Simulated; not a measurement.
**ZrO$_{2}$ (charge +0.2): single-point calculation**

System: ZrO$_{2}$ (I4₁/amd, 6 atoms in the cell, total charge +0.2).
Method: DFT PBE, scalar-relativistic, plane waves, PAW, no spin polarisation.

The structure derives from a Materials Project entry.

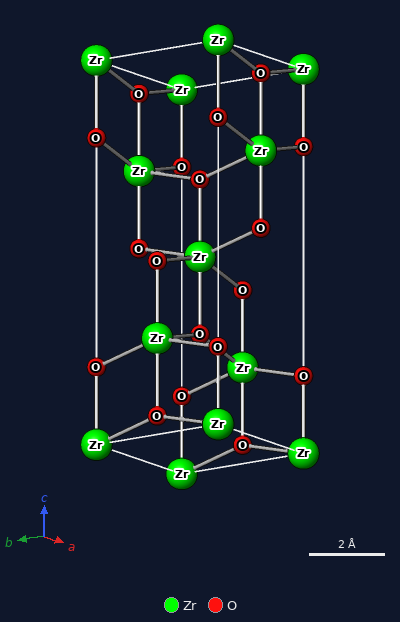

**Figure 1.** The input geometry (ball-and-stick view of the cell 2 times as large as that of the calculation, set on its symmetry axes, seen at an oblique angle). Near neighbours in the crystal (not all of them lie inside the picture): Zr has 6 O at 2.07 to 2.16 Å; O has 3 Zr at 2.07 to 2.16 Å.

**Key numbers**

```tsv
quantity	value
outcome	converged
space group (tolerance 0.01 Å)	I4₁/amd (141)
electrons treated	47.800
free energy	−10649.3948 eV
Fermi energy	6.725 eV
gap on the k-point mesh	none (metallic)
pressure	4.44 GPa
largest force (length of the vector)	0.064 eV/Å
hardware	2 threads of Arm Neoverse V1, 24 GiB of memory available, shared host
wall time	31 s (CPU time 61 s)
peak memory	0.45 GiB
```

**Input**
```yaml
crystal:
  lattice:
    - [0.0, -4.0152043728, 0.0]
    - [4.0152043728, 0.0, 0.0]
    - [-2.0076021864, 2.0076021864, 5.3458867283]
  atoms:
    - { symbol: Zr, position: [0.0, 0.0, 0.0] }
    - { symbol: Zr, position: [0.75, 0.25, 0.5] }
    - { symbol: O, position: [0.79839247, 0.79839247, 0.59678494] }
    - { symbol: O, position: [0.20160753, 0.20160753, 0.40321506] }
    - { symbol: O, position: [0.95160753, 0.45160753, 0.90321506] }
    - { symbol: O, position: [0.54839247, 0.04839247, 0.09678494] }
total_charge: 0.2
basis:
  ecutwfc: 500
  fft_grid_basis: typed
kpoints:
  mp_grid: { grid: [8, 8, 8] }
hamiltonian:
  xc: pbe
scf:
  occupations: { method: gaussian, width: 0.05 }
output:
  forces: true
  stress: true
  eigenvalues: true
  bader: true
  write_density: true
  volumetric_format: npy
```

Launched with:
```bash
dft run input.yaml --threads 2 --pin off --max-ram 4096MiB --backend cpu --events-out ev --progress --plain --runs-dir out
```

**What the program printed**
```
Engine: dft, aarch64-unknown-linux-gnu
Pseudopotentials: kind: paw
Pseudopotential: Zr, paw, valence charge 12, recommended cutoff 420 eV (normal), Zr.paw
Pseudopotential: O, paw, valence charge 6, recommended cutoff 420 eV (normal), O.paw
Functional definition: PBE
  parameter kappa = 0.804
  parameter beta = 0.06672455060314922
  exchange = pbe_x(kappa = kappa, mu = beta*pi^2/3)
  correlation = pbe_c(beta = beta)
Crystal: 6 atoms, lattice volume = 86.186 Å³
Basis set: ecut = 500 eV, 2163 PW (Γ), exchange–correlation on 60×60×90 points (8 copies of the dense FFT grid, shifted against one another)
Bands: 30, of which v1, the nominal top of the filled ones, is band 24 counted from 1 (23 counted from 0)
Symmetry: 16 space group operations
Space group: I41/amd (ITA 141), of the structure as read, at distance tolerance 4.4e-5 Å
k-points: 59 of 512
Non-local potential: Zr, projectors of the file, l = 0: 3, l = 1: 2, l = 2: 2, l = 3: 2
Non-local potential: O, projectors of the file, l = 0: 2, l = 1: 2, l = 2: 1
PAW form: soft (Blöchl's): semilocal exchange-correlation on the pseudo side does not see the compensation charge
PAW one-centre angular grid: Zr, 590 points (default); XC on 64 Gauss nodes
PAW one-centre angular grid: O, 110 points (default); XC on 64 Gauss nodes
Initial density: superposition of atomic densities (neutral atoms scaled as one to the charged cell's electrons: chi_scale 0, normalization atom), corrected by the library's trained network
Initial wavefunctions: pseudopotential atomic-orbital guess
Functional: x = pbe(κ = 0.804, μ = 0.2195149727645171), c = pbe(β = 0.06672455060314922)
SCF iter   1: F=—  HF=-10649.407036 eV  |F-HF|=—  |Δ(HF+E_count)|=         —  Δρ=7.92e-3  dr2=3.55e-2  ethr=1.77e-3  ⟨swp⟩=5.5  Hψ=7496  notcnv=0
preconditioner: auto → LDOS  [metal: Δε(μ)=0.018 eV  Ē_g=16.507 eV  σ=0.050 eV  W_gap=0.20  n_scr=24 (ndim 8)  ℏωp=26.5 eV  f_vac=0.124  D(μ)=4.18/eV (n_scr^D=32)  β→1.0]
SCF iter   2: F=—  HF=-10649.396119 eV  |F-HF|=—  |Δ(HF+E_count)|=   1.09e-2  Δρ=3.55e-3  dr2=5.39e-3  ethr=7.42e-5  ⟨swp⟩=2.0  Hψ=3912  notcnv=0  defer=100
SCF iter   3: F=—  HF=-10649.394703 eV  |F-HF|=—  |Δ(HF+E_count)|=   1.42e-3  Δρ=3.56e-4  dr2=7.61e-5  ethr=1.13e-5  ⟨swp⟩=2.0  Hψ=3340  notcnv=0  defer=100
SCF iter   4: F=—  HF=-10649.394790 eV  |F-HF|=—  |Δ(HF+E_count)|=   8.71e-5  Δρ=1.94e-4  dr2=2.93e-5  ethr=1.59e-7  ⟨swp⟩=2.0  Hψ=3078  notcnv=0  defer=100
SCF iter   5: F=—  HF=-10649.394786 eV  |F-HF|=—  |Δ(HF+E_count)|=   4.34e-6  Δρ=3.82e-5  dr2=4.75e-7  ethr=6.12e-8  ⟨swp⟩=2.1  Hψ=2521  notcnv=0  defer=100
SCF iter   6: F=-10649.394787 eV  HF=-10649.394787 eV  |F-HF|=7.64e-9  |Δ(HF+E_count)|=   1.08e-6  Δρ=4.68e-6  dr2=1.15e-8  ethr=2.09e-10  ⟨swp⟩=9.5  Hψ=7975  notcnv=0
SCF 1 converged in 6 iterations: F = -10649.394787 eV  dr2 = 1.15e-8
  greatest PAW one-centre occupation: 0.995 electrons in one spin orbital (limit 2), on the Zr atom at site 1 (counted from 0), in its partial waves of l = 0
```

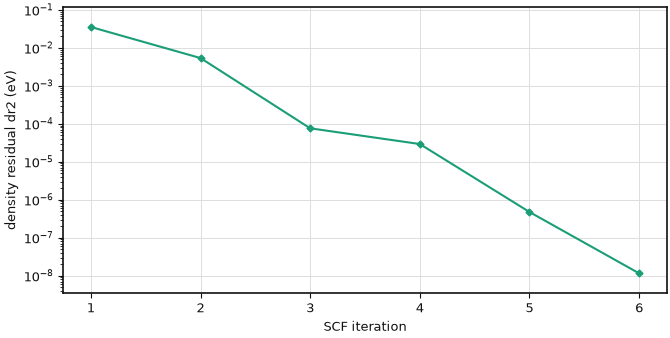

**Figure 2.** Convergence of the self-consistent field: density residual dr2 against the SCF iteration. The residual falls at every step.

```
SCF converged after 6 iterations
Free energy (F): -10649.394787 eV
Harris-Foulkes:  -10649.394787 eV  (|F-HF|=7.64e-9)
Internal energy: -10649.389560 eV  (E = F + TS)
E sigma→0 (E₀):  -10649.392173 eV
Entropy (-TS):   -0.005227 eV (-0.871 meV/atom)
Fermi energy:    6.724737 eV
--- Per-component energies (eV) ---
  E_band       = -331.851299
  E_kinetic    = 1368.541301
  E_local      = -3297.662937  (includes V_loc(G=0)·N_el)
  E_nonlocal   = 342.962494
  E_hartree    = 1157.063634
  E_xc         = -619.977510
  E_vxc        = -760.145559  (∫ρ·V_xc dr)
  E_paw        = -6537.528270  (= ΣΔE_a)
  E_vpaw       = -299.674703  (= ΣTr[D̂ρ^β])
  E_aug_tail   = 0.004230  (compensation charges beyond the density's cutoff)
  E_ewald      = -3062.792502
  E_smearing   = -0.005227  (= −TS)
  E_closure    = 0.000000  (closes the sum)
  E_deformation_potential = 3.313205  (in the stress; not in F)
  Σ components = -10649.394787   (vs F -10649.394787, Δ=0.00e0)
--- Forces (eV/Å), atoms counted from 1 ---
  atom   1  Zr     0.00000000    -0.00000000    -0.00000000
  atom   2  Zr     0.00000000     0.00000000    -0.00000000
  atom   3  O      0.00000000     0.00000000    -0.06394702
  atom   4  O      0.00000000    -0.00000000     0.06394702
  atom   5  O      0.00000000     0.00000000     0.06394702
  atom   6  O      0.00000000     0.00000000    -0.06394702
  max |Σ_I F_I| component: 4.16e-17 eV/Å
--- Stress (GPa, compression-positive) ---
        4.261218       0.000000       0.000000
        0.000000       4.261218       0.000000
        0.000000       0.000000       4.803771
  P = ⅓ Tr σ = 4.4421 GPa (44.421 kbar)
--- Band table (eV; the first three rows and the last of 59) ---
  k-point 0: bands = ["-40.1106", "-40.0325", "-18.7184", "-18.2263", "-18.2263", "-18.1220", "-18.1220", "-17.9371", "-9.7535", "-9.2683", "-9.0036", "-8.8259", "3.2882", "4.0283", "4.0283", "4.5150", "5.3934", "5.3934", "5.3979", "6.0946", "6.5097", "6.5097", "6.5178", "6.5178", "10.8276", "11.8874", "12.6975", "13.2435", "13.2435", "13.4584"]
  k-point 1: bands = ["-40.1077", "-40.0355", "-18.6910", "-18.2331", "-18.2331", "-18.1150", "-18.1150", "-17.9697", "-9.7148", "-9.2648", "-9.0149", "-8.8520", "3.3405", "4.0118", "4.0118", "4.3759", "5.4144", "5.4144", "5.5289", "6.0346", "6.4080", "6.4080", "6.6179", "6.6179", "10.8624", "11.8401", "12.8804", "13.2361", "13.2361", "13.4620"]
  k-point 2: bands = ["-40.0993", "-40.0441", "-18.6122", "-18.2469", "-18.2469", "-18.1008", "-18.1008", "-18.0610", "-9.6080", "-9.2557", "-9.0446", "-8.9268", "3.4740", "3.9731", "3.9731", "4.1341", "5.4678", "5.4678", "5.7273", "5.9097", "6.3089", "6.3089", "6.7089", "6.7089", "10.9634", "11.7090", "13.2197", "13.2197", "13.3370", "13.4703"]
  k-point 58: bands = ["-40.0616", "-40.0616", "-18.6934", "-18.6934", "-18.4594", "-18.4594", "-18.0410", "-18.0410", "-8.4982", "-8.4982", "-8.0780", "-8.0780", "3.3313", "3.3313", "3.6214", "3.6214", "3.8052", "3.8052", "4.6173", "4.6173", "5.8050", "5.8050", "6.5917", "6.5917", "12.2513", "12.2513", "12.3437", "12.3437", "14.2135", "14.2135"]
--- Bader charges: 6 sites ---
  site symbol  charge [e]  shift [e]
     0     Zr      2.6172     0.0008
     1     Zr      2.6172     0.0008
     2      O     -1.2586     0.0004
     3      O     -1.2586     0.0004
     4      O     -1.2586     0.0004
     5      O     -1.2586     0.0004
  estimated error of the sums over rays = 2.7e-4 e
```

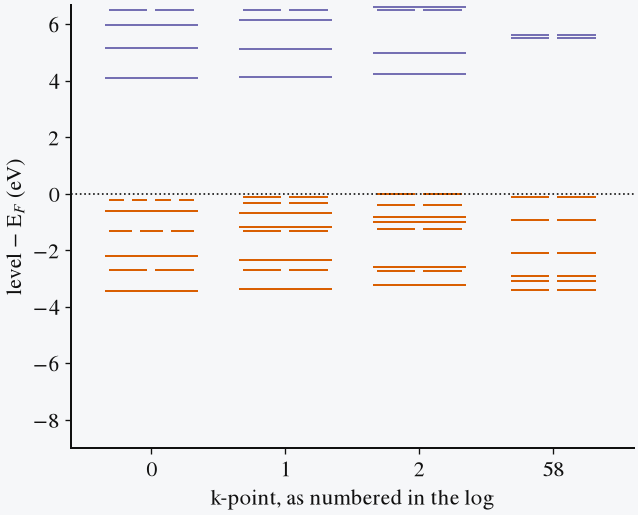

**Figure 3.** Kohn–Sham levels near the Fermi level (dotted) at the few k-points that the log prints; levels within 0.02 eV of each other stand side by side. The system is metallic on the full mesh.
